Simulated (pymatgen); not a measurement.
# AgCNS seen with X-rays and with neutrons

AgCNS in the orthorhombic space group Pnnm, with a = 7.043 Å, b = 11.219 Å and c = 4.083 Å. The two patterns below are simulations from the same structure, for Cr Kα radiation (2.2910 Å) and neutrons of 1.225 Å (without magnetic scattering). The axis d doesn’t depend on the wavelength, so lines of the same planes stand at the same place.

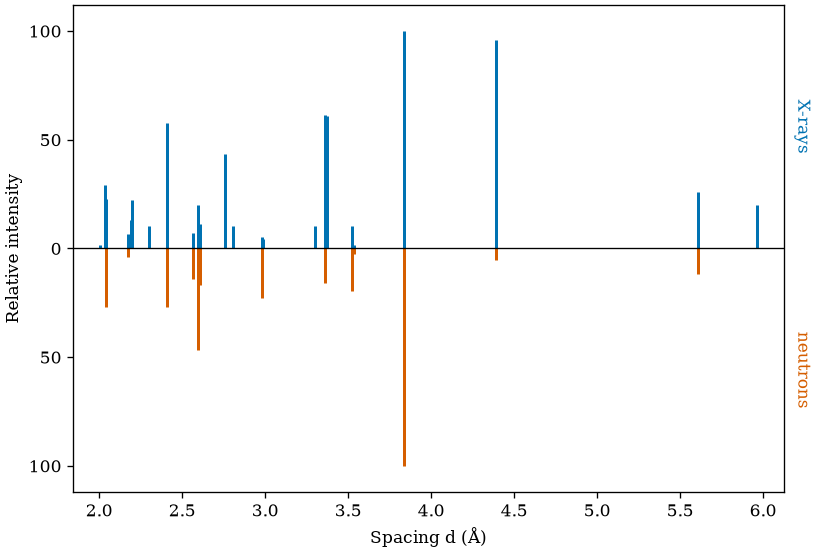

(011), at d = 3.837 Å, is the strongest line with both in the range shown. (211) goes from 20 % with X-rays to 47 % with neutrons. (120) goes from 96 % with X-rays to 5 % with neutrons. X-rays scatter from electrons, so Ag with 47 of them outweighs C with 6, and the atoms' scattering falls off towards small d. Neutrons scatter from nuclei, without such a fall-off, and with scattering lengths that have nothing to do with the number of electrons: 5.9 fm for Ag, 2.8 fm for S, 9.4 fm for N and 6.6 fm for C. Both patterns are scaled to their strongest line in the range shown; lines under about 2 % are missing.

Wall times of the underlying runs (pymatgen, AgCSN), all on 1 thread of Arm Neoverse N1, shared host:

| run | wall time |
| --- | --- |
| X-ray powder pattern | 2.3 s |
| neutron powder pattern | 2.1 s |
